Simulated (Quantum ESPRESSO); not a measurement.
# Simulated XPS, UPS and emission spectra of TiCo, part 11 of 15

What would valence photoemission of TiCo look like, and what sets its shape?

Quantum ESPRESSO 7.5; DFT, PBEsol, plane waves, ultrasoft GBRV pseudopotentials, scalar-relativistic (the session's first sound run).

So far. Step 6 (With LDA: self-consistent run): The run ends at a pressure of -15.46 GPa. Step 9 (With LDA: bands): Of the bands kept, 4 cross the Fermi level on this path, both spins counted.

**12. Projected DOS and spectra**

projwfc.x splits the states by atom and shell, which the spectra need, since each shell has its own cross section.

Contents of projwfc.in:

```
&projwfc
  prefix = 'pes'
  outdir = './tmp'
  filpdos = 'pes'
  ngauss = 0
  degauss = 0.00735
  DeltaE = 0.05
  Emin = -19.57
  Emax = 28.43
/
```

The run is started by

```bash
> OMP_NUM_THREADS=1 mpirun -n 4 projwfc.x -nk 4 -in projwfc.in > projwfc.out
```

What it wrote:

```text
[banner, memory and clock lines left out]
Program PROJWFC v.7.5 starts

          URL

     ./tmp/pes.save/

     IMPORTANT: XC functional enforced from input :
     Exchange-correlation= PBESOL
                           (   1   4  10   8   0   0   0)
     Any further DFT definition will be discarded
     Please, verify this is what you really want

     G-vector sticks info

     Check: negative core charge=   -0.000039

     negative rho (up, down):  9.618E-04 9.389E-04

     Gaussian broadening (read from input): ngauss,degauss=   0    0.007350

     Calling projwave ....

  Problem Sizes
  natomwfc =           23
  nbnd     =           24
  nkstot   =          572
  npwx     =          804
  nkb      =           36

     Atomic states used for projection
     (read from pseudopotential files):

     state #   1: atom   1 (Co ), wfc  1 (l=0 m= 1)
     state #   2: atom   1 (Co ), wfc  2 (l=1 m= 1)
     state #   3: atom   1 (Co ), wfc  2 (l=1 m= 2)
     state #   4: atom   1 (Co ), wfc  2 (l=1 m= 3)
     state #   5: atom   1 (Co ), wfc  3 (l=2 m= 1)
     state #   6: atom   1 (Co ), wfc  3 (l=2 m= 2)
     state #   7: atom   1 (Co ), wfc  3 (l=2 m= 3)
     state #   8: atom   1 (Co ), wfc  3 (l=2 m= 4)
     state #   9: atom   1 (Co ), wfc  3 (l=2 m= 5)
     state #  10: atom   1 (Co ), wfc  4 (l=0 m= 1)
     state #  11: atom   1 (Co ), wfc  5 (l=1 m= 1)
     state #  12: atom   1 (Co ), wfc  5 (l=1 m= 2)
     state #  13: atom   1 (Co ), wfc  5 (l=1 m= 3)
     state #  14: atom   2 (Ti ), wfc  1 (l=0 m= 1)
     state #  15: atom   2 (Ti ), wfc  2 (l=1 m= 1)
     state #  16: atom   2 (Ti ), wfc  2 (l=1 m= 2)
     state #  17: atom   2 (Ti ), wfc  2 (l=1 m= 3)
     state #  18: atom   2 (Ti ), wfc  3 (l=0 m= 1)
     state #  19: atom   2 (Ti ), wfc  4 (l=2 m= 1)
     state #  20: atom   2 (Ti ), wfc  4 (l=2 m= 2)
     state #  21: atom   2 (Ti ), wfc  4 (l=2 m= 3)
     state #  22: atom   2 (Ti ), wfc  4 (l=2 m= 4)
     state #  23: atom   2 (Ti ), wfc  4 (l=2 m= 5)

 k =   0.0000000000  0.0000000000  0.0000000000
==== e(   1) =   -79.01180 eV ====
     psi = 0.954*[#   1]+0.045*[#  18]
    |psi|^2 = 1.000
==== e(   2) =   -42.40970 eV ====
     psi = 0.333*[#   2]+0.333*[#   3]+0.333*[#   4]
    |psi|^2 = 1.000
==== e(   3) =   -42.40970 eV ====
     psi = 0.333*[#   2]+0.333*[#   3]+0.333*[#   4]
    |psi|^2 = 1.000
==== e(   4) =   -42.40970 eV ====
     psi = 0.333*[#   2]+0.333*[#   3]+0.333*[#   4]
    |psi|^2 = 1.000
==== e(   5) =   -40.44641 eV ====
     psi = 0.939*[#  14]+0.056*[#  10]+0.005*[#  18]
    |psi|^2 = 1.000
==== e(   6) =   -16.65217 eV ====
     psi = 0.329*[#  15]+0.329*[#  16]+0.329*[#  17]+0.004*[#  11]+0.004*[#  12]
          +0.004*[#  13]
    |psi|^2 = 1.000
==== e(   7) =   -16.65217 eV ====
     psi = 0.329*[#  15]+0.329*[#  16]+0.329*[#  17]+0.004*[#  11]+0.004*[#  12]
          +0.004*[#  13]
    |psi|^2 = 1.000
==== e(   8) =   -16.65217 eV ====
     psi = 0.329*[#  15]+0.329*[#  16]+0.329*[#  17]+0.004*[#  11]+0.004*[#  12]
          +0.004*[#  13]
    |psi|^2 = 1.000
==== e(   9) =     8.67211 eV ====
     psi = 0.518*[#  18]+0.418*[#  10]+0.044*[#  14]+0.020*[#   1]
    |psi|^2 = 1.000
==== e(  10) =    12.30356 eV ====
     psi = 0.347*[#   5]+0.347*[#   8]+0.141*[#  19]+0.141*[#  22]
    |psi|^2 = 0.977
==== e(  11) =    12.30356 eV ====
     psi = 0.347*[#   5]+0.347*[#   8]+0.141*[#  19]+0.141*[#  22]
    |psi|^2 = 0.977
==== e(  12) =    14.51844 eV ====
     psi = 0.302*[#   6]+0.302*[#   7]+0.302*[#   9]+0.031*[#  20]+0.031*[#  21]
          +0.031*[#  23]
    |psi|^2 = 0.998
==== e(  13) =    14.51844 eV ====
     psi = 0.302*[#   6]+0.302*[#   7]+0.302*[#   9]+0.031*[#  20]+0.031*[#  21]
          +0.031*[#  23]
    |psi|^2 = 0.998
==== e(  14) =    14.51844 eV ====
     psi = 0.302*[#   6]+0.302*[#   7]+0.302*[#   9]+0.031*[#  20]+0.031*[#  21]
          +0.031*[#  23]
    |psi|^2 = 0.998
==== e(  15) =    16.96749 eV ====
     psi = 0.342*[#  19]+0.342*[#  22]+0.150*[#   5]+0.150*[#   8]
    |psi|^2 = 0.985
==== e(  16) =    16.96749 eV ====
     psi = 0.342*[#  19]+0.342*[#  22]+0.150*[#   5]+0.150*[#   8]
    |psi|^2 = 0.985
[...]
psi = 0.301*[#  20]+0.301*[#  21]+0.301*[#  23]+0.031*[#   6]+0.031*[#   7]
          +0.031*[#   9]
[...]
psi = 0.301*[#  20]+0.301*[#  21]+0.301*[#  23]+0.031*[#   6]+0.031*[#   7]
          +0.031*[#   9]
[...]
psi = 0.301*[#  20]+0.301*[#  21]+0.301*[#  23]+0.031*[#   6]+0.031*[#   7]
          +0.031*[#   9]
[...]
psi = 0.312*[#  11]+0.312*[#  12]+0.312*[#  13]+0.004*[#  15]+0.004*[#  16]
          +0.004*[#  17]
[...]
psi = 0.312*[#  11]+0.312*[#  12]+0.312*[#  13]+0.004*[#  15]+0.004*[#  16]
          +0.004*[#  17]
[...]
psi = 0.312*[#  11]+0.312*[#  12]+0.312*[#  13]+0.004*[#  15]+0.004*[#  16]
          +0.004*[#  17]
[...]
psi = 0.015*[#  19]+0.015*[#  22]+0.002*[#   5]+0.002*[#   8]
[...]
psi = 0.015*[#  19]+0.015*[#  22]+0.002*[#   5]+0.002*[#   8]
[...]
k =   0.0000000000  0.0000000000  0.0500000000
[...]
psi = 0.955*[#   1]+0.044*[#  18]
[...]
psi = 0.333*[#   2]+0.333*[#   3]+0.333*[#   4]
[...]
psi = 0.333*[#   2]+0.333*[#   3]+0.333*[#   4]
[...]
psi = 0.333*[#   2]+0.333*[#   3]+0.333*[#   4]
[...]
psi = 0.936*[#  14]+0.053*[#  10]+0.004*[#  18]+0.002*[#  11]+0.002*[#  12]
          +0.002*[#  13]
[...]
psi = 0.329*[#  15]+0.329*[#  16]+0.329*[#  17]+0.004*[#  11]+0.004*[#  12]
          +0.004*[#  13]
[...]
psi = 0.329*[#  15]+0.329*[#  16]+0.329*[#  17]+0.004*[#  11]+0.004*[#  12]
          +0.004*[#  13]
[...]
psi = 0.329*[#  15]+0.329*[#  16]+0.329*[#  17]+0.004*[#  11]+0.004*[#  12]
          +0.004*[#  13]
[...]
+0.003*[#  12]+0.003*[#  13]
[...]
psi = 0.348*[#   5]+0.348*[#   8]+0.140*[#  19]+0.140*[#  22]
[...]
+0.002*[#  12]+0.002*[#  13]
[...]
psi = 0.343*[#  19]+0.343*[#  22]+0.149*[#   5]+0.149*[#   8]
[...]
+0.001*[#  12]+0.001*[#  13]
[...]
+0.031*[#   9]+0.002*[#  11]+0.002*[#  12]+0.002*[#  13]
[...]
+0.031*[#   9]+0.002*[#  11]+0.002*[#  12]+0.002*[#  13]
[...]
+0.004*[#  22]+0.004*[#  15]+0.004*[#  16]+0.004*[#  17]+0.001*[#   1]
[...]
+0.002*[#  15]+0.002*[#  16]+0.002*[#  17]
[...]
+0.026*[#  13]+0.005*[#  19]+0.005*[#  22]
[...]
k =   0.0000000000  0.0000000000  0.4000000000
[...]
psi = 0.994*[#   1]+0.004*[#  18]
[...]
+0.001*[#  11]+0.001*[#  12]+0.001*[#  13]
[...]
+0.002*[#  15]+0.002*[#  16]+0.002*[#  17]
[...]
+0.002*[#  16]+0.002*[#  17]+0.001*[#  18]
[...]
+0.018*[#  13]+0.002*[#  19]+0.002*[#  22]
[...]
k =   0.0000000000  0.0000000000  0.4500000000
[...]
psi = 0.998*[#   1]+0.001*[#  18]
[...]
+0.002*[#  11]+0.002*[#  12]+0.002*[#  13]
[...]
+0.002*[#   2]+0.002*[#   3]+0.002*[#   4]
[...]
psi = 0.008*[#   5]+0.008*[#   8]
[...]
k =   0.0000000000  0.0000000000 -0.5000000000
[...]
psi = 1.000*[#   1]
[...]
psi = 0.492*[#   5]+0.492*[#   8]
[...]
psi = 0.484*[#  19]+0.484*[#  22]
[...]
psi = 0.008*[#   5]+0.008*[#   8]
[...]
k =   0.0000000000  0.0500000000  0.0500000000
[...]
psi = 0.955*[#   1]+0.043*[#  18]
[...]
k =   0.0000000000  0.0500000000  0.1000000000
[...]
psi = 0.332*[#   2]+0.332*[#   3]+0.332*[#   4]+0.001*[#  18]
[...]
psi = 0.347*[#  19]+0.347*[#  22]+0.144*[#   5]+0.144*[#   8]
[...]
k =   0.0000000000  0.0500000000  0.1500000000
[...]
psi = 0.353*[#  19]+0.353*[#  22]+0.136*[#   5]+0.136*[#   8]
[...]
k =   0.0000000000  0.0500000000  0.2000000000
[...]
k =   0.0000000000  0.0500000000  0.2500000000
[...]
k =   0.0000000000  0.0500000000  0.3000000000
[...]
k =   0.0000000000  0.0500000000  0.3500000000
[...]
k =   0.0000000000  0.0500000000  0.4000000000
[...]
psi = 0.993*[#   1]+0.004*[#  18]
[...]
k =   0.0000000000  0.0500000000  0.4500000000
[...]
psi = 0.997*[#   1]+0.001*[#  18]
[...]
psi = 0.322*[#  15]+0.322*[#  16]+0.322*[#  17]+0.030*[#  10]
[...]
k =   0.0000000000  0.0500000000 -0.5000000000
[...]
psi = 0.999*[#   1]
[...]
psi = 0.322*[#  15]+0.322*[#  16]+0.322*[#  17]+0.031*[#  10]
[...]
+0.015*[#  21]+0.015*[#  23]+0.001*[#   5]+0.001*[#   8]
[...]
+0.028*[#  23]+0.001*[#   2]+0.001*[#   3]+0.001*[#   4]
[...]
k =   0.0000000000  0.1000000000  0.1000000000
[...]
+0.018*[#   9]+0.013*[#  11]+0.013*[#  12]+0.013*[#  13]
[...]
k =   0.0000000000  0.1000000000  0.1500000000
[...]
psi = 0.333*[#   2]+0.333*[#   3]+0.333*[#   4]
[...]
psi = 0.332*[#   2]+0.332*[#   3]+0.332*[#   4]
[...]
psi = 0.432*[#  18]+0.389*[#  10]+0.043*[#  14]+0
[... cut ...]
*[#  15]+0.002*[#  16]+0.002*[#  17]+0.002*[#  10]
[...]
+0.007*[#  10]+0.002*[#  15]+0.002*[#  16]+0.002*[#  17]
[...]
k =   0.3500000000  0.3500000000  0.4000000000
[...]
psi = 0.332*[#   2]+0.332*[#   3]+0.332*[#   4]+0.001*[#  14]
[...]
psi = 0.333*[#   2]+0.333*[#   3]+0.333*[#   4]
[...]
psi = 0.333*[#   2]+0.333*[#   3]+0.333*[#   4]
[...]
+0.001*[#  13]+0.001*[#   6]+0.001*[#   7]+0.001*[#   9]
[...]
+0.004*[#   9]+0.003*[#  10]+0.002*[#  19]+0.002*[#  22]
[...]
+0.014*[#  20]+0.014*[#  21]+0.014*[#  23]+0.002*[#  18]
[...]
+0.002*[#  17]
[...]
+0.003*[#   7]+0.003*[#   9]+0.001*[#  19]+0.001*[#  22]
[...]
k =   0.3500000000  0.3500000000  0.4500000000
[...]
psi = 0.332*[#   2]+0.332*[#   3]+0.332*[#   4]+0.001*[#  14]
[...]
psi = 0.333*[#   2]+0.333*[#   3]+0.333*[#   4]
[...]
psi = 0.333*[#   2]+0.333*[#   3]+0.333*[#   4]
[...]
+0.006*[#  13]
[...]
+0.001*[#   9]
[...]
+0.004*[#   7]+0.004*[#   9]
[...]
+0.015*[#  11]+0.015*[#  12]+0.015*[#  13]
[...]
+0.001*[#  20]+0.001*[#  21]+0.001*[#  23]
[...]
+0.001*[#  12]+0.001*[#  13]
[...]
+0.002*[#  17]
[...]
+0.002*[#  15]+0.002*[#  16]+0.002*[#  17]
[...]
+0.001*[#   7]+0.001*[#   9]
[...]
+0.008*[#   9]+0.003*[#   5]+0.003*[#   8]
[...]
+0.003*[#   9]+0.002*[#   5]+0.002*[#   8]
[...]
+0.004*[#   7]+0.004*[#   9]
[...]
k =   0.3500000000  0.3500000000 -0.5000000000
[...]
psi = 0.332*[#   2]+0.332*[#   3]+0.332*[#   4]+0.001*[#  14]
[...]
psi = 0.333*[#   2]+0.333*[#   3]+0.333*[#   4]
[...]
psi = 0.333*[#   2]+0.333*[#   3]+0.333*[#   4]
[...]
+0.006*[#  13]
[...]
+0.001*[#   9]
[...]
+0.005*[#  13]+0.002*[#  18]
[...]
+0.025*[#   5]+0.025*[#   8]
[...]
+0.002*[#  15]+0.002*[#  16]+0.002*[#  17]
[...]
+0.082*[#  11]+0.082*[#  12]+0.082*[#  13]
[...]
+0.004*[#   7]+0.004*[#   9]+0.003*[#  15]+0.003*[#  16]+0.003*[#  17]
          +0.002*[#  14]
[...]
psi = 0.456*[#   5]+0.456*[#   8]+0.017*[#  20]+0.017*[#  21]+0.017*[#  23]
          +0.013*[#  10]+0.005*[#  11]+0.005*[#  12]+0.005*[#  13]+0.003*[#   6]
          +0.003*[#   7]+0.003*[#   9]
    |psi|^2 = 0.999
==== e(  16) =    16.67161 eV ====
     psi = 0.364*[#   5]+0.364*[#   8]+0.076*[#  20]+0.076*[#  21]+0.076*[#  23]
          +0.014*[#  11]+0.014*[#  12]+0.014*[#  13]
    |psi|^2 = 0.999
==== e(  17) =    18.70000 eV ====
     psi = 0.444*[#  19]+0.444*[#  22]+0.029*[#   6]+0.029*[#   7]+0.029*[#   9]

    |psi|^2 = 0.975
==== e(  18) =    19.21708 eV ====
     psi = 0.435*[#  19]+0.435*[#  22]+0.021*[#   6]+0.021*[#   7]+0.021*[#   9]
          +0.016*[#  20]+0.016*[#  21]+0.016*[#  23]+0.008*[#  18]+0.001*[#  11]
          +0.001*[#  12]+0.001*[#  13]
    |psi|^2 = 0.992
==== e(  19) =    22.09745 eV ====
     psi = 0.118*[#  20]+0.118*[#  21]+0.118*[#  23]+0.114*[#  11]+0.114*[#  12]
          +0.114*[#  13]+0.067*[#  10]+0.032*[#   6]+0.032*[#   7]+0.032*[#   9]
          +0.002*[#  15]+0.002*[#  16]+0.002*[#  17]+0.002*[#   5]+0.002*[#   8]

    |psi|^2 = 0.870
==== e(  20) =    22.13958 eV ====
     psi = 0.162*[#  18]+0.104*[#  11]+0.104*[#  12]+0.104*[#  13]+0.085*[#  20]
          +0.085*[#  21]+0.085*[#  23]+0.046*[#  19]+0.046*[#  22]+0.039*[#   6]
          +0.039*[#   7]+0.039*[#   9]+0.002*[#  15]+0.002*[#  16]+0.002*[#  17]

    |psi|^2 = 0.944
==== e(  21) =    24.87292 eV ====
     psi = 0.743*[#  10]+0.045*[#  11]+0.045*[#  12]+0.045*[#  13]+0.011*[#  20]
          +0.011*[#  21]+0.011*[#  23]+0.007*[#   1]+0.001*[#   6]+0.001*[#   7]
          +0.001*[#   9]
    |psi|^2 = 0.924
==== e(  22) =    26.25781 eV ====
     psi = 0.021*[#  19]+0.021*[#  22]+0.010*[#   6]+0.010*[#   7]+0.010*[#   9]

    |psi|^2 = 0.074
==== e(  23) =    26.53878 eV ====
     psi = 0.23
```

The job ended after 2.9 s (4 MPI ranks of Arm Neoverse V1, shared host; 13 s of CPU time).

This step gave:

```yaml
share_of_occupied_states_in_no_projected_shell: 0.0063 of the occupied states in the window
dos_at_the_fermi_level: 2.150 states/eV/cell
```

The DOS has structure finer than the step of the table below, so its rows give means over 2.5 eV, whole bins alone (the curve runs from -35.2 to 9.33 eV). Peaks (eV: height): total -33.17: 15.6, -2.17: 6.45, 0.53: 4, 2.43: 5; Co 3d -2.17: 4.85, 0.23: 1.60; Ti 3d -2.17: 1.07, 1.03: 2.42, 2.43: 4.18, 3.93: 0.873; Co 4p -3.47: 0.387, -1.47: 0.512, 0.53: 0.388, 9.03: 0.334; Co 4s -4.27: 0.422, 8.43: 0.626.

* holds the states left over by the projection beside any projected weight of its own. Table of DOS by E, zero at the Fermi level; means over each step; 7 of 8 lines; values in states/eV/cell:

```
E (eV)   total    Co 3d   Ti 3d   Co 4p    Co 4s    Ti 4s  Ti 4p*
 -32.5    2.40  0.00248  7.3e-4  0.0328  0.00714  0.00152       0
 -30.0       0        0       0       0        0        0       0
 -27.5       0        0       0       0        0        0       0
 -25.0       0        0       0       0        0        0       0
 -22.5       0        0       0       0        0        0       0
 -20.0       0        0       0       0        0        0       0
 -17.5       0        0       0       0        0        0       0
 -15.0       0        0       0       0        0        0       0
 -12.5       0        0       0       0        0        0       0
 -10.0       0        0       0       0        0        0       0
  -7.5  0.0782   3.0e-4  3.6e-4  0.0114   0.0308   0.0346  7.3e-4
  -5.0   0.664    0.144   0.103   0.121    0.193   0.0911  0.0125
  -2.5    3.77     2.60   0.642   0.332   0.0684   0.0684  0.0536
   0.0    2.42    0.927    1.14   0.265   0.0531  0.00953  0.0306
   2.5    1.80    0.231    1.44  0.0941  0.00649   0.0120  0.0200
   5.0   0.689   0.0360   0.346   0.229   0.0300   0.0253  0.0227
   7.5   0.509   0.0131   0.105   0.156    0.160   0.0330  0.0423
```

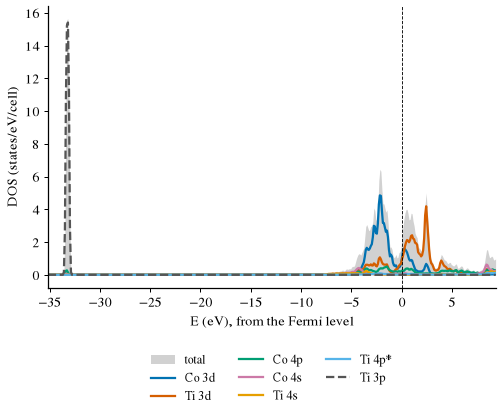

DOS against E.

Simulated valence spectra by photon energy, shown to 13 eV, since a deeper line would dwarf them at some energies; the 100 % can be that line's tail at the edge; this run's widths, added to any smearing of the DOS itself: Gaussian 0.2 eV, Lorentzian 0.1 eV. Table of intensity by binding energy, zero at the Fermi level; values in % of the maximum within 13 eV:

```
binding energy (eV)  21.2 eV  40.8 eV  400 eV  1486.7 eV  9251.7 eV
                  0     21.4     15.9    9.62       9.80       10.4
                  2     90.3     90.8    91.6       91.9       52.9
                  4     23.4     18.7    14.1       19.4       82.8
                  6     1.06    0.715   0.809       3.32       33.0
                  8    0.133    0.117   0.116      0.208       1.18
                 10   0.0639   0.0582  0.0587     0.0808      0.213
                 12        -   0.0358  0.0389     0.0569      0.127
```

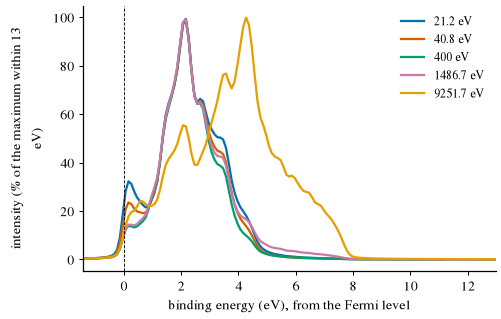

Intensity against binding energy.

Spectra as before, but with a recipe of its own (widths, and in some runs the light), which changes peak heights and what is resolved: Gaussian 0.2 eV, Lorentzian 0.1 eV plus 0 times the binding energy, unpolarised light, analyser at 90°, Fermi edge at 300 K; some photon energies differ too.

Side by side:

```
                               quantity  this run  base run  difference
DOS at the Fermi level (states/eV/cell)    2.1503    2.1537    -0.00340
```

(Part 11 of 15 ends here.)

[Logs are printed without paths, hosts, clocks, repeated set-up lines and the standing remarks that a program may print on its own settings, such as how far it seeks lower states.]

[Hosts, paths, dates, database ids (printed as entryN), source tags and the programs' standing remarks are cut or masked in the printed files.]

[Maps of the electrostatic potential energy from the unnamed code leave out the sawtooth potential of an applied field or a dipole correction, so their vacuum need not be flat; work functions include it.]

[Peak lists hold at most the 14 tallest peaks of each spectrum; further lines can be left out.]
